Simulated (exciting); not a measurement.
# The O K absorption edge of HgO: the core exciton

HgO in the trigonal space group P3₁21, a = 3.615 Å and c = 8.835 Å. The absorbing O atom has two Hg at 2.06 Å as nearest neighbours. The all-electron program exciting solved the Bethe–Salpeter equation for the O K edge on LDA bands, with 34 empty bands on 4 × 4 × 2 k-points and a Lorentzian half width of 0.45 eV. One curve leaves out the interaction between the excited electron and the core hole.

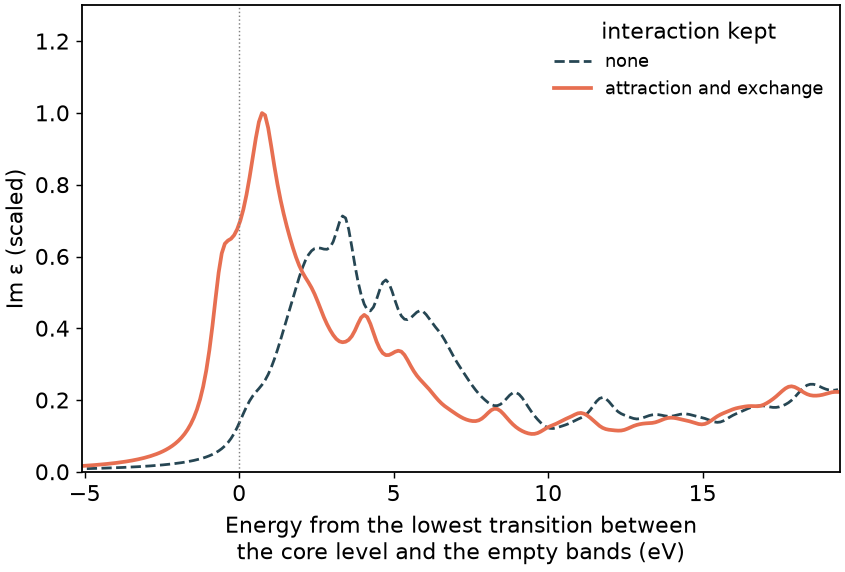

In the range drawn the curve without any interaction is highest at 3.4 eV, the one with the full interaction at 0.8 eV. Of the absorption drawn, the part below 3 eV rises from 25 to 47 %: the attraction between the electron and the hole moves weight down. The first bright line lies 0.6 eV below the plot's zero: there the electron is bound to the core hole, though the broadening merges the line with its neighbours. On 32 k-points such energies aren't converged. Leaving out the exchange part of the interaction changes the curve by at most 7 % of its height. With 32 k-points the small features at higher energy aren't all real. Absolute edge energies aren't given, since Kohn–Sham levels miss them by far. The run says nothing on whether this crystal structure is the stable one.

Unless a measurement is named, the values are calculated.

Wall times in the study that this comes from, which may hold more runs than are used here (exciting, LDA, LAPW, HgO, 6 atoms), on shared hosts:

| run | k-mesh | empty bands | hardware | runs | wall time |
| --- | --- | --- | --- | --- | --- |
| SCF | 5×5×2 | – | 4 MPI ranks of Intel Xeon at 2.50GHz (Skylake/Cascade Lake) | 2 | 4.1 to 4.3 min each |
| core-level BSE | 4×4×2 | 34 | 4 MPI ranks of Intel Xeon at 2.50GHz (Skylake/Cascade Lake) | 1 | 32 min |
| independent-particle core spectrum, from stored matrix elements | 4×4×2 | 34 | 4 threads of Intel Xeon at 2.50GHz (Skylake/Cascade Lake) | 1 | 4.5 s |
| core-level BSE without exchange, from stored matrix elements | 4×4×2 | 34 | 4 threads of Intel Xeon at 2.50GHz (Skylake/Cascade Lake) | 1 | 18 s |

Each time is that of one step. Some steps read the files of earlier runs, which need not all be listed here.
